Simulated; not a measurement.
# Free energy of BeS against volume

BeS, cubic, space group F4̄3m (No. 216). Phonons at six volumes (LDA) give the vibrational free energy that is added to the static energy. Triangles mark the minima; the curves are shifted so that they don't overlap.

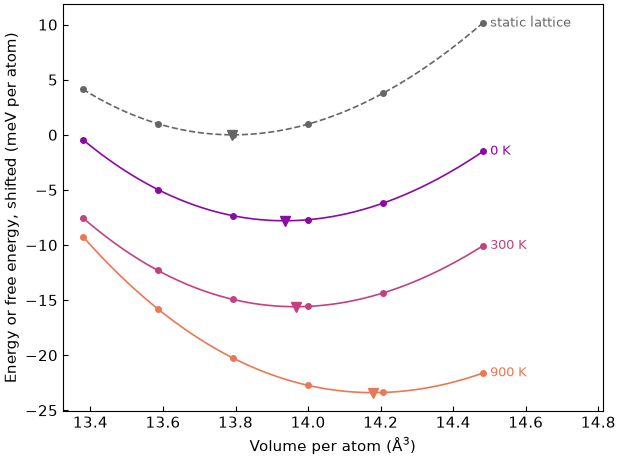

Zero-point vibrations alone move the best volume from 13.79 to 13.94 Å³ per atom, by 1.04 %. At 900 K the minimum lies at 14.18 Å³, 1.7 % above that at 0 K. Where phonons soften on expansion, a larger volume gains entropy, and with temperature that outweighs the elastic cost.

Values given without a source come from calculations.

Measured cost: 17 s on 4 threads of Arm Neoverse V2, shared host (DFPT phonons, LDA, BeS, 2 atoms, k-mesh 8×8×8, cutoff 420 eV, q-mesh 4×4×4).
